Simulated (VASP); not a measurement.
# Neighbours in Eu, shell by shell

Europium (Eu), cubic, space group Im3̄m (No. 229); a = 4.320 Å. The picture shows the structure after relaxing cell and atoms with PBE in VASP.

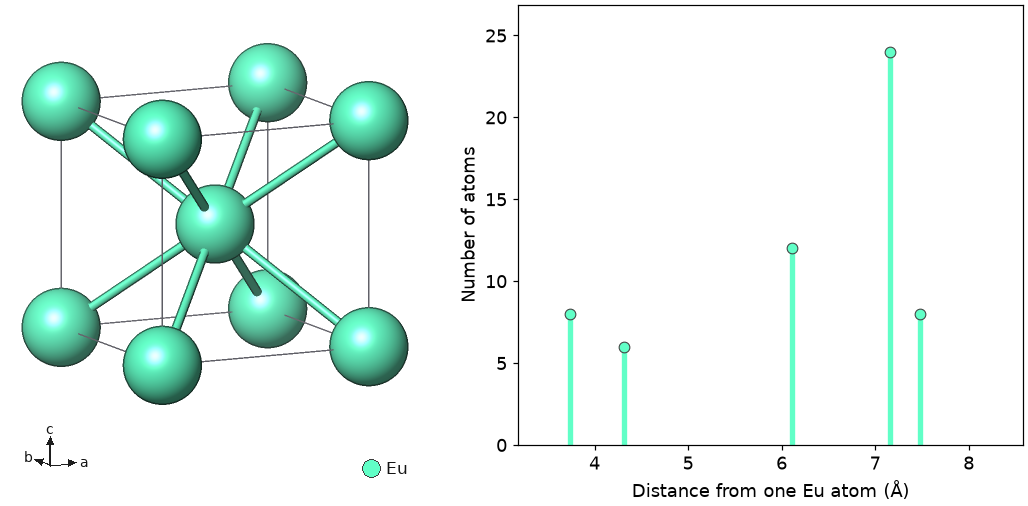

Counting outward from one Eu, the atoms come in shells: 8 Eu at 3.74 Å, 6 Eu at 4.32 Å, 12 Eu at 6.11 Å and 24 Eu at 7.16 Å. Eight nearest neighbours with six more only 15 % farther out mark a body-centred cubic lattice. A pair distribution function has its peaks at these distances, each broadened by the atoms' motion.

| distance (Å) | element | atoms |
| --- | --- | --- |
| 3.741 | Eu | 8 |
| 4.320 | Eu | 6 |
| 6.109 | Eu | 12 |
| 7.164 | Eu | 24 |
| 7.482 | Eu | 8 |

The run (VASP, cell relaxation, PBE, spin-polarised, Eu, 1 atom, k-mesh 14×14×14, cutoff 450 eV) took 4.4 min on 4 MPI ranks of Intel Xeon Platinum 8259CL at 2.50GHz (Skylake/Cascade Lake), shared host.
